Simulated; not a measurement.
## Atomic calculation, with input and output: Hf²⁺

- system: the hafnium ion Hf²⁺ in the configuration [Xe] 4f14 5d2 (high spin).
- method: scalar-relativistic Kohn-Sham, PBE, spin-polarised, spherical densities, point nucleus (the in-house radial solver)

## Input file
```
Z 72
configuration [Xe] 4f14 5d2 6s0 6p0
relativity scalar-relativistic
functional pbe,pbe
spin polarised
nucleus point
c 137.035999084
```

Energies in input and log are in hartree, lengths in bohr.

Hardware: 1 thread of Arm Neoverse V2, 95 GiB of memory available, shared host.

Launched within a batch (the task file carries these settings):
```bash
python <driver script> task.json out
```

## The program's output
```
1s      1   1.0000       -2399.86091640
2s      1   1.0000        -410.87556825
2p      1   3.0000        -360.81049452
3s      1   1.0000         -94.04439254
3p      1   3.0000         -79.09027285
3d      1   5.0000         -61.40292305
4s      1   1.0000         -19.38765959
4p      1   3.0000         -14.48261297
4d      1   5.0000          -8.14677908
4f      1   7.0000          -1.17258121
5s      1   1.0000          -3.02682515
5p      1   3.0000          -1.87673161
5d      1   2.0000          -0.63694156
6s      1   0.0000          -0.66134356
6p      1   0.0000          -0.45456190
1s      2   1.0000       -2399.86113575
2s      2   1.0000        -410.87310027
2p      2   3.0000        -360.80859202
3s      2   1.0000         -94.04430293
3p      2   3.0000         -79.09007281
3d      2   5.0000         -61.40174010
4s      2   1.0000         -19.38639690
4p      2   3.0000         -14.48151783
4d      2   5.0000          -8.14529653
4f      2   7.0000          -1.16585226
5s      2   1.0000          -2.99873147
5p      2   3.0000          -1.83625057
5d      2   0.0000          -0.58007855
6s      2   0.0000          -0.60670791
6p      2   0.0000          -0.40080904
Etot -15077.430129028806
Ekin 16522.508757165953
Encl -37159.891022816984
Eh 5867.217115616294
Exc -307.26497899406934
err 3.62661464282187e-09
it 16
```

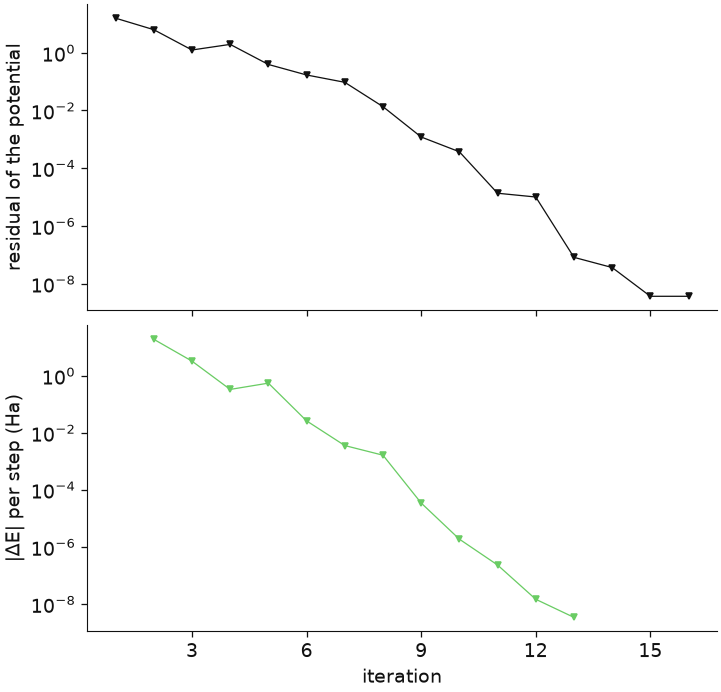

*Convergence: residual of the potential and change of the energy from step to step (the smallest changes aren't drawn) against the iteration.*

The residual falls almost steadily, with no more than small rises or pauses. It goes from 16 to 3.6×10⁻⁹ in 16 steps.

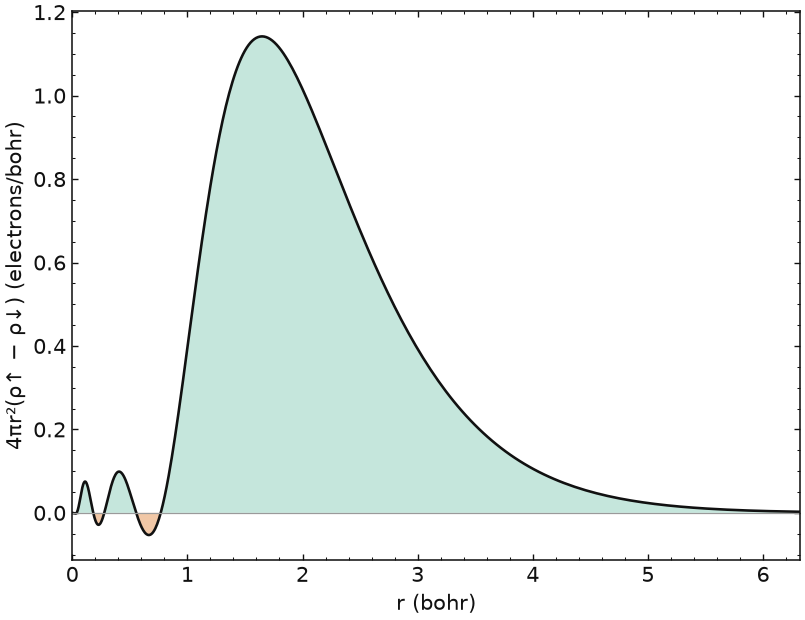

*The radial spin density.*

The curve integrates to 2 unpaired electrons, held by 5d (+2). Its largest value, 1.14 electrons/bohr, lies near r = 1.6 bohr. Regions of the opposite sign hold 0.0093 electrons in all, from the polarisation of filled shells.

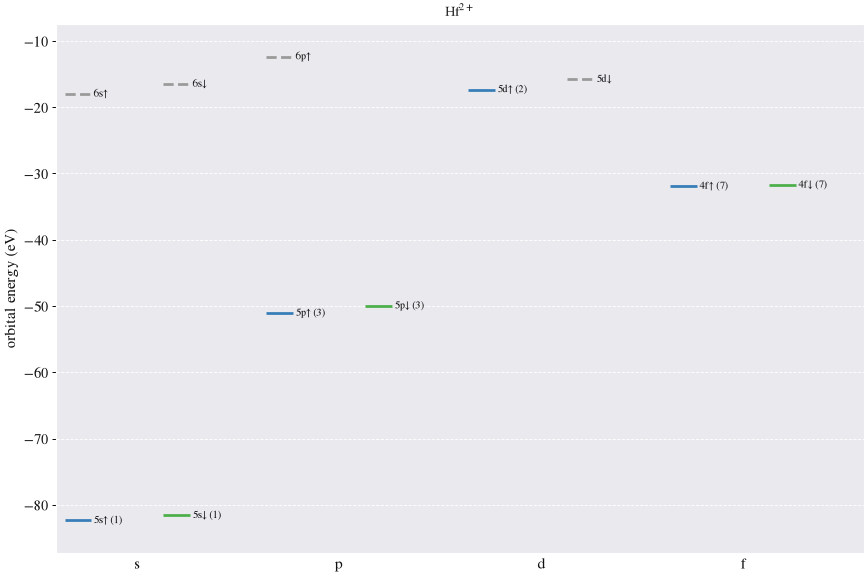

*The outer levels are drawn (occupations in brackets, up spins at the left of each column and down spins at the right, empty levels dashed).*

The highest occupied level is 5d up at −17.3 eV. From the top down the occupied levels run 5d up (−17.3 eV), 4f down (−31.7 eV), 4f up (−31.9 eV), 5p down (−50.0 eV), 5p up (−51.1 eV), 5s down (−81.6 eV), 5s up (−82.4 eV). The lowest empty level drawn is 6s up at −18.0 eV, below the highest occupied one, so this filling isn't the aufbau one. The largest exchange splitting (down less up) among the shells drawn in both spins is that of 5d, 1.55 eV. The order isn't aufbau: the empty 6s up level lies under the highest occupied one.

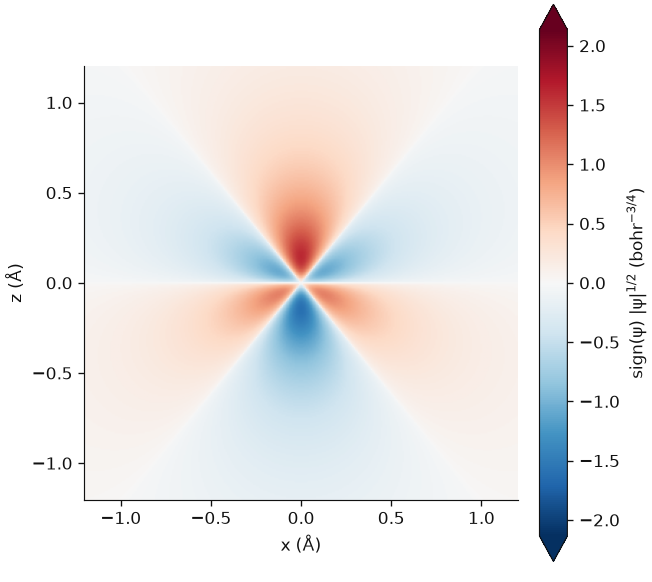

*One occupied orbital of down spin is shown. In the xz plane through the nucleus, the colour gives the signed square root of ψ. (1 bohr = 0.529 Å.) The radial function comes from the spherical calculation and is multiplied by a real spherical harmonic; the overall sign is chosen so that the largest lobe of P(r) is positive; at the scalar-relativistic level it is the large component.*

It is 4f(z³) of down spin. It has the nodal plane xy and two cones about z and no radial node. The maximum of P² lies at 0.455 bohr, ⟨r⟩ = 0.674 bohr, 90 % of the charge lies within 1.14 bohr, and the eigenvalue is −31.7 eV, with 7 electrons in the shell for this spin.

## Summary

```
                       quantity                value
                        outcome            converged
                   total energy  −15077.4301 hartree
                 kinetic energy   16522.5088 hartree
        electron–nucleus energy  −37159.8910 hartree
                 Hartree energy    5867.2171 hartree
    exchange–correlation energy  −307.264979 hartree
radius at density 0.001 e/bohr³            3.70 bohr
                 SCF iterations                   16
```

Cost: the run behind this took 0.32 s (wall time) on one thread of Arm Neoverse V2. The machine was shared with other jobs, which can slow a run.
